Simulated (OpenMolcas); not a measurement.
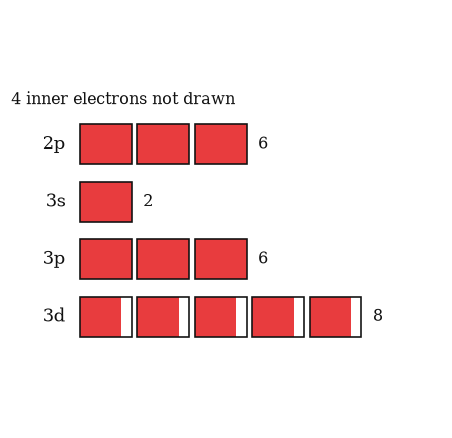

Fig. 1: The outer shells of the leading configuration of the lowest level: a box for each of the 2l + 1 orbitals, shaded by the share of the shell that is filled, with the electron count at the right.

Run report: Ni²⁺, multiconfigurational calculation

- system: Ni²⁺, among 6 point charges of −2.2 e at 1.87 Å, trigonal prism (D3h), axial distortion 0.97, whose field is part of the energies.
- method: state-averaged CASSCF, active space 8 electrons in the shell 3d, basis ANO-RCC-VDZP, DKH2 scalar Hamiltonian, spin-orbit coupling by RASSI with atomic mean-field integrals (OpenMolcas)

**Log (extracts)**
```
--- SEWARD ---
Basis set label: NI.ANO-RCC...5S4P2D1F.

      Electronic valence basis set:
      ------------------
      Associated Effective Charge  28.000000 au
      Associated Actual Charge     28.000000 au
      Nuclear Model: Point charge

      Shell  nPrim  nBasis  Cartesian Spherical Contaminant
         s      21       5        X
         p      15       4        X
         d      10       2                 X
         f       6       1                 X
                  Relativistic Douglas-Kroll-Hess integrals:
                    - DKH order of Hamiltonian: 2
                    - DKH order of Properties : 0
                  Atomic mean-field integrals
--- RASSCF ---
Wave function specifications:
      -----------------------------

      Number of closed shell electrons          18
      Number of electrons in active shells       8
      Max number of holes in RAS1 space          0
      Max nr of electrons in RAS3 space          0
      Number of inactive orbitals                9
      Number of active orbitals                  5
      Number of secondary orbitals              20
      Spin quantum number                      1.0
      State symmetry                             1
Orbital specifications:
      -----------------------

      Symmetry species                           1
                                                 a
      Frozen orbitals                            0
      Inactive orbitals                          9
      Active orbitals                            5
      RAS1 orbitals                              0
      RAS2 orbitals                              5
      RAS3 orbitals                              0
      Secondary orbitals                        20
      Deleted orbitals                           0
      Number of basis functions                 34
      Number of CSFs                            10
      Number of root(s) required                10
      Iter CI   SX   CI       RASSCF       Energy    max ROT     max BLB   max BLB  Level Ln srch  Step   QN
          iter iter root      energy       change     param      element    value   shift minimum  type update
 Nr of preliminary CI iterations:   1
      Total energies have been shifted. Add                -1000.00 au
        1   1    6    0  -525.56836429    0.00E+00   9.45E-02   13  26 1  3.41E-01*  0.00   0.00    SX    NO
        2   1    7    0  -525.58858780   -2.02E-02*  7.76E-02    8  21 1  2.82E-01*  0.00   0.00    SX    NO
        3   1    7    0  -525.59003375   -1.45E-03* -7.06E-02    9  22 1 -2.54E-01*  0.00   0.00    SX    NO
        4   1    7    0  -525.59752932   -7.50E-03*  6.92E-02    8  21 1  2.42E-01*  0.00   0.00    SX    NO
        5   1    7    0  -525.59743328    9.60E-05* -2.18E-02    9  22 1 -2.37E-01*  0.00   0.50    LS   YES
        6   1    6    0  -525.63717092   -3.97E-02*  2.30E-02    9  22 1 -8.46E-02*  0.00   1.58    SX   YES
        7   1    6    0  -525.63932069   -2.15E-03* -1.93E-02    8  21 1  7.08E-02*  0.00   0.55    SX   YES
        8   1    6    0  -525.64033018   -1.01E-03* -1.67E-02    9  22 1 -6.02E-02*  0.00   0.54    SX   YES
        9   1    6    0  -525.64104847   -7.18E-04*  1.49E-02    8  21 1  5.31E-02*  0.00   0.53    SX   YES
       10   1    6    0  -525.64146042   -4.12E-04* -1.35E-02    7  20 1 -4.77E-02*  0.00   0.53    SX   YES
        ...
       78   1    6    0  -525.64317043    4.89E-08* -3.09E-03    7  20 1 -1.48E-02*  0.00   0.50    SX   YES
       79   1    5    0  -525.64332267   -1.52E-04* -8.90E-04    7  20 1  6.04E-03*  0.00   0.71    QN   YES
       80   1    3    0  -525.64335267   -3.00E-05* -7.73E-07    8  21 1  1.31E-05   0.00   1.00    QN   YES
       81   1    2    0  -525.64335267   -5.14E-11  -8.02E-08    8  21 1  9.21E-07   0.00   1.04    QN   YES
      Convergence after 81 iterations
       82   1    2    0  -525.64335267   -2.27E-12  -8.02E-08   11  24 1  9.74E-08   0.00   1.04    QN   YES
      Natural orbitals and occupation numbers for root  1
      sym 1:   1.945957   1.054043   2.000000   1.054043   1.945957
      Natural orbitals and occupation numbers for root  2
      sym 1:   1.792698   1.207302   1.207302   1.792698   2.000000
      Natural orbitals and occupation numbers for root  3
      sym 1:   1.207302   1.792698   1.792698   1.207302   2.000000
::    RASSCF root number  1 Total energy:  -1525.69945384
::    RASSCF root number  2 Total energy:  -1525.68167357
::    RASSCF root number  3 Total energy:  -1525.68167357
::    RASSCF root number  4 Total energy:  -1525.66537303
::    RASSCF root number  5 Total energy:  -1525.66537303
::    RASSCF root number  6 Total energy:  -1525.65436192
::    RASSCF root number  7 Total energy:  -1525.65436191
::    RASSCF root number  8 Total energy:  -1525.59371701
::    RASSCF root number  9 Total energy:  -1525.59371700
::    RASSCF root number 10 Total energy:  -1525.54382182
--- RASSCF ---
Wave function specifications:
      -----------------------------

      Number of closed shell electrons          18
      Number of electrons in active shells       8
      Max number of holes in RAS1 space          0
      Max nr of electrons in RAS3 space          0
      Number of inactive orbitals                9
      Number of active orbitals                  5
      Number of secondary orbitals              20
      Spin quantum number                      0.0
      State symmetry                             1
Orbital specifications:
      -----------------------

      Symmetry species                           1
                                                 a
      Frozen orbitals                            0
      Inactive orbitals                          9
      Active orbitals                            5
      RAS1 orbitals                              0
      RAS2 orbitals                              5
      RAS3 orbitals                              0
      Secondary orbitals                        20
      Deleted orbitals                           0
      Number of basis functions                 34
      Number of CSFs                            15
      Number of root(s) required                15
      Iter CI   SX   CI       RASSCF       Energy    max ROT     max BLB   max BLB  Level Ln srch  Step   QN
          iter iter root      energy       change     param      element    value   shift minimum  type update
 Nr of preliminary CI iterations:   1
      Total energies have been shifted. Add                -1000.00 au
        1   1    4    0  -525.55886293    0.00E+00   3.67E-03   11  24 1 -1.21E-02*  0.00   0.00    SX    NO
        2   1    6    0  -525.55890450   -4.16E-05* -2.81E-03    7  21 1 -1.19E-02*  0.00   0.00    SX    NO
        3   1    6    0  -525.55889830    6.20E-06* -3.04E-03    9  22 1  1.06E-02*  0.00   0.00    SX    NO
        4   1    6    0  -525.55888961    8.69E-06* -3.13E-03    7  21 1 -1.14E-02*  0.00   0.00    SX    NO
        5   1    6    0  -525.55888084    8.77E-06* -2.26E-03    7  21 1  1.18E-02*  0.00   0.49    SX   YES
        6   1    5    0  -525.55897642   -9.56E-05*  6.59E-04    7  21 1 -4.88E-03*  0.00   0.71    QN   YES
        7   1    4    0  -525.55899625   -1.98E-05*  3.60E-06   11  24 1  2.33E-05   0.00   1.01    QN   YES
        8   1    2    0  -525.55899625   -5.35E-10  -3.23E-08    9  22 1  3.87E-07   0.00   1.00    QN   YES
      Convergence after  8 iterations
        9   1    2    0  -525.55899625   -1.14E-12  -3.23E-08    9  22 1  5.72E-08   0.00   1.00    QN   YES
      Natural orbitals and occupation numbers for root  1
      sym 1:   1.131962   1.868038   1.868038   1.131962   2.000000
      Natural orbitals and occupation numbers for root  2
      sym 1:   1.131962   2.000000   1.868038   1.131962   1.868038
      Natural orbitals and occupation numbers for root  3
      sym 1:   1.227390   1.772610   1.227390   1.772610   2.000000
::    RASSCF root number  1 Total energy:  -1525.61825062
::    RASSCF root number  2 Total energy:  -1525.61825062
::    RASSCF root number  3 Total energy:  -1525.60291623
::    RASSCF root number  4 Total energy:  -1525.60291623
::    RASSCF root number  5 Total energy:  -1525.58737340
::    RASSCF root number  6 Total energy:  -1525.58153323
::    RASSCF root number  7 Total energy:  -1525.57398742
::    RASSCF root number  8 Total energy:  -1525.57398741
::    RASSCF root number  9 Total energy:  -1525.55808722
::    RASSCF root number 10 Total energy:  -1525.55808722
::    RASSCF root number 11 Total energy:  -1525.55205958
::    RASSCF root number 12 Total energy:  -1525.55205958
::    RASSCF root number 13 Total energy:  -1525.51078315
::    RASSCF root number 14 Total energy:  -1525.51078315
::    RASSCF root number 15 Total energy:  -1525.38386867
--- RASSI ---
SPIN-FREE ENERGIES:
  (Shifted by EMIN (a.u.) =      -1525.6994538400)

 SF State       Relative EMIN(au)   Rel lowest level(eV)    D:o, cm**(-1)      L_eff

     1             0.0000000000        0.0000000000              0.0000         2.9
     2             0.0177802665        0.4838256980           3902.3174         2.9
     3             0.0177802709        0.4838258187           3902.3184         2.9
     4             0.0340808074        0.9273860144           7479.8726         3.0
     5             0.0340808074        0.9273860144           7479.8726         3.0
     6             0.0450919226        1.2270137219           9896.5331         3.0
     7             0.0450919267        1.2270138341           9896.5340         3.0
    11             0.0812032237        2.2096522857          17822.0476         2.5
    12             0.0812032243        2.2096522998          17822.0477         2.5
    13             0.0965376087        2.6269221588          21187.5561         2.5
    14             0.0965376132        2.6269222803          21187.5571         2.5
     8             0.1057368347        2.8772458497          23206.5528         1.1
     9             0.1057368448        2.8772461234          23206.5550         1.1
    15             0.1120804408        3.0498641659          24598.8134         2.2
    16             0.1179206055        3.2087831429          25880.5814         3.9
    17             0.1254664187        3.4141151807          27536.6960         3.7
    18             0.1254664289        3.4141154574          27536.6982         3.7
    19             0.1413666186        3.8467816619          31026.3865         3.6
    20             0.1413666218        3.8467817494          31026.3872         3.6
    21             0.1473942600        4.0108021403          32349.3009         4.0
    22             0.1473942600        4.0108021403          32349.3009         4.0
    10             0.1556320245        4.2349631296          34157.2812         1.2
    23             0.1886706933        5.1339911090          41408.4309         4.0
    24             0.1886706933        5.1339911090          41408.4309         4.0
    25             0.3155851651        8.5875098207          69262.9378         0.2
     Dipole printing threshold changed to   1.00000000E+00

++ Dipole transition strengths (spin-free states):
   -----------------------------------------------
     for osc. strength at least  1.00000000E+00

  ( Max oscillator strength is only    2.3893232435907905E-036 )
--
Eigenvalues of complex Hamiltonian:
   -----------------------------------
  (Shifted by EMIN (a.u.) =      -1525.6994538400)

 SO State       Relative EMIN(au)   Rel lowest level(eV)    D:o, cm**(-1)     J-value

     1            -0.0014535366        0.0000000000              0.0000         3.6
     2            -0.0008680174        0.0159327893            128.5066         3.3
     3            -0.0008680171        0.0159327962            128.5067         3.3
     4             0.0157146102        0.4671690732           3767.9727         3.1
     5             0.0157146104        0.4671690777           3767.9727         3.1
     6             0.0180633315        0.5310810349           4283.4574         3.0
     7             0.0180633356        0.5310811469           4283.4583         3.0
     8             0.0193063022        0.5649039924           4556.2580         2.9
     9             0.0204074887        0.5948688023           4797.9405         2.5
    10             0.0293830439        0.8391061030           6767.8471         1.6
    11             0.0293830439        0.8391061030           6767.8471         1.6
    12             0.0331865022        0.9426034742           7602.6097         2.3
    13             0.0331865022        0.9426034742           7602.6097         2.3
    14             0.0375222029        1.0605839007           8554.1861         2.1
    15             0.0375222028        1.0605838985           8554.1860         2.1
    16             0.0428878640        1.2065909777           9731.8125         2.1
    17             0.0428878640        1.2065909777           9731.8125         2.1
    18             0.0461680189        1.2958485398          10451.7233         2.1
    19             0.0461680227        1.2958486429          10451.7242         2.1
    20             0.0482162839        1.3515846689          10901.2655         2.4
    21             0.0482162839        1.3515846688          10901.2655         2.4
    22             0.0811862650        2.2487435600          18137.3400         1.8
    23             0.0811862654        2.2487435708          18137.3401         1.8
    24             0.0957392108        2.6447493905          21331.3424         2.2
    25             0.0957392160        2.6447495300          21331.3435         2.2
    26             0.1046652875        2.8876403108          23290.3898         1.2
    27             0.1046652875        2.8876403097          23290.3898         1.2
    28             0.1055896563        2.9127936657          23493.2653         1.4
    29             0.1065829411        2.9398223234          23711.2661         1.6
    30             0.1065829502        2.9398225698          23711.2681         1.6
    31             0.1072225330        2.9572265058          23851.6403         1.1
    32             0.1132679568        3.1217308669          25178.4575         2.2
    33             0.1182044489        3.2560596603          26261.8923         3.8
    34             0.1256838127        3.4595835172          27903.4229         3.5
    35             0.1256838226        3.4595837867          27903.4250         3.5
    36             0.1416281739        3.8934516883          31402.8057         3.1
    37             0.1416281771        3.8934517757          31402.8064         3.1
    38             0.1474808991        4.0527124545          32687.3304         2.9
    39             0.1474808991        4.0527124545          32687.3304         2.9
    40             0.1558366556        4.2800841720          34521.2069         1.6
    41             0.1558392423        4.2801545603          34521.7747         1.4
Weights of the five most important spin-orbit-free states for each spin-orbit state.

 SO State  Total energy (au)           Spin-free states, spin, and weights
 -------------------------------------------------------------------------------------------------------
    1        -0.001454       1 1.0  0.9377    2 1.0  0.0308    3 1.0  0.0308   16 0.0  0.0007   15 0.0  0.0000
    2        -0.000868       1 1.0  0.9586    2 1.0  0.0402   14 0.0  0.0008    6 1.0  0.0001    7 1.0  0.0001
    3        -0.000868       1 1.0  0.9586    3 1.0  0.0402   13 0.0  0.0008    6 1.0  0.0001    7 1.0  0.0001
    4         0.015715       2 1.0  0.4919    3 1.0  0.4919    6 1.0  0.0140   12 0.0  0.0017    5 1.0  0.0002
    5         0.015715       2 1.0  0.4919    3 1.0  0.4919    7 1.0  0.0140   11 0.0  0.0017    4 1.0  0.0002
    6         0.018063       2 1.0  0.9467    1 1.0  0.0403    6 1.0  0.0060    7 1.0  0.0060   17 0.0  0.0007
    7         0.018063       3 1.0  0.9467    1 1.0  0.0403    6 1.0  0.0060    7 1.0  0.0060   18 0.0  0.0007
    8         0.019306       3 1.0  0.5000    2 1.0  0.5000    9 1.0  0.0000    8 1.0  0.0000    7 1.0  0.0000
    9         0.020407       3 1.0  0.4679    2 1.0  0.4679    1 1.0  0.0614   15 0.0  0.0029   10 1.0  0.0000
   10         0.029383       4 1.0  0.4998    5 1.0  0.4998   24 0.0  0.0002   23 0.0  0.0002    3 1.0  0.0000
   11         0.029383       5 1.0  0.4998    4 1.0  0.4998   23 0.0  0.0002   24 0.0  0.0002    3 1.0  0.0000
   12         0.033187       5 1.0  0.9093    6 1.0  0.0452    7 1.0  0.0452   22 0.0  0.0002   21 0.0  0.0001
```

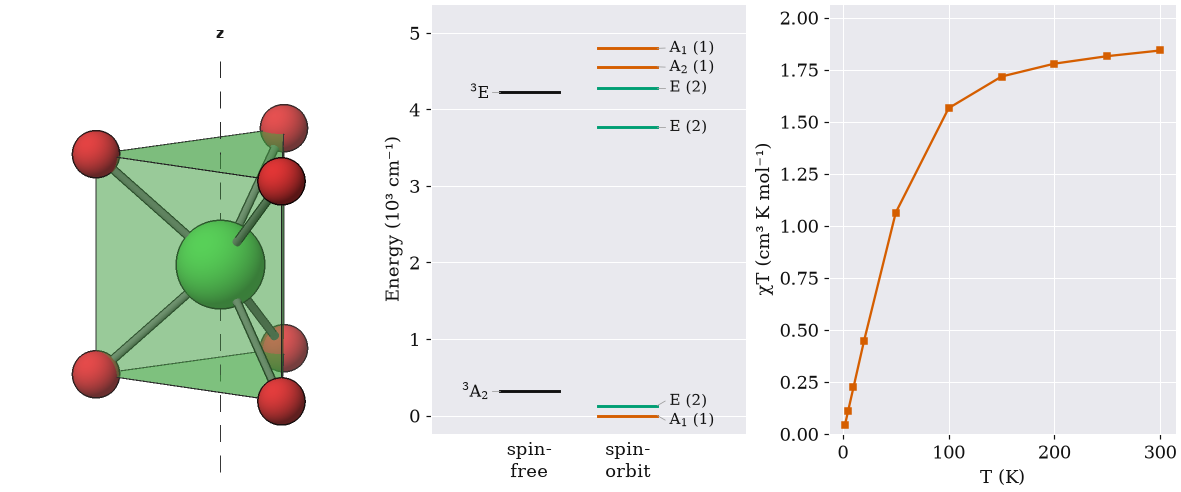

Fig. 2: Ni²⁺ (3d⁸) among 6 point charges of −2.2 e at 1.87 Å, arranged as: trigonal prism (D3h), axial distortion 0.97, with its levels and susceptibility. Labels give the representation in O, Td, D4 or D3 as the site allows (double group for half-integer spin) where it could be assigned and, in brackets, the degeneracy; spin-free states, where drawn, share the zero of the spin-orbit levels. Powder susceptibility by Van Vleck's formula. The ground level is A₁, non-degenerate, 100 % from states of spin multiplicity 3. The next level lies at 129 cm⁻¹ (E). The lowest spin-free state is ³A₂, from the free-ion F term; of the same spin there follows at 3,900 cm⁻¹ (³E) above it. χT is 0.0447 cm³ K mol⁻¹ at 2 K and 1.84 at 300 K, an effective moment of 3.84 μB.

**The input**
```
&GATEWAY
Coord
1

Ni 0.0 0.0 0.0
Basis=ANO-RCC-VDZP
Group=NoSym
NoMove
AngMom=0.0 0.0 0.0
AMFI
XField
6 Angstrom 0
1.381506 0.000000 1.260295 -2.200000
-0.690753 1.196419 1.260295 -2.200000
-0.690753 -1.196419 1.260295 -2.200000
1.381506 0.000000 -1.260295 -2.200000
-0.690753 1.196419 -1.260295 -2.200000
-0.690753 -1.196419 -1.260295 -2.200000
&SEWARD
&RASSCF
FileOrb=start.orb
Symmetry=1
Spin=3
nActEl=8 0 0
Inactive=9
Ras2=5
CIRoot=10 10 1
SDav=10
CIMx=300
Iter=120 100
PrWF=0.3
OrbListing=Nothing
MaxOrb=0
SupSym
1
10 10 11 12 13 14 23 24 25 26 27
>>> COPY $Project.JobIph JOB001
&RASSCF
FileOrb=start.orb
Symmetry=1
Spin=1
nActEl=8 0 0
Inactive=9
Ras2=5
CIRoot=15 15 1
SDav=15
CIMx=300
Iter=120 100
PrWF=0.3
OrbListing=Nothing
MaxOrb=0
SupSym
1
10 10 11 12 13 14 23 24 25 26 27
>>> COPY $Project.JobIph JOB002
&RASSI
NrOfJobIphs=2 10 15
1 2 3 4 5 6 7 8 9 10
1 2 3 4 5 6 7 8 9 10 11 12 13 14 15
IphNames
JOB001
JOB002
EJob
SpinOrbit
DIPRint=1.0
SOCoupling=1000.0
Subsets=2
Property=9
'ANGMOM' 1 'ANGMOM' 2 'ANGMOM' 3 'MLTPL  1' 1 'MLTPL  1' 2 'MLTPL  1' 3
'AMFI' 1 'AMFI' 2 'AMFI' 3
SOProperty=3
'ANGMOM' 1 'ANGMOM' 2 'ANGMOM' 3
```

The file start.orb holds starting orbitals from an earlier step. A driver script formed the levels outside the program, from RASSI's spin-orbit matrix and the active-space energies, averaged over the components of each term or state.

Command:
```bash
OMP_NUM_THREADS=1 MOLCAS_MEM=1689 MOLCAS_PROJECT=a pymolcas a.inp > a.log  # once for each step of the input, in one work folder
```

**Summary**

- outcome: converged
- energy of the lowest spin-free term: −1525.69945 hartree
- energy of the lowest spin-orbit level: −1525.70091 hartree
- largest spread among components of a term: 0.0 cm⁻¹
- hardware: 1 CPU thread, shared host
- wall time: 9 s

**Remarks**

Without dynamic correlation the splittings between terms come out too large, often by 20 to 50 %. Limits: point charges lack covalency, field too small at true ligand charges.
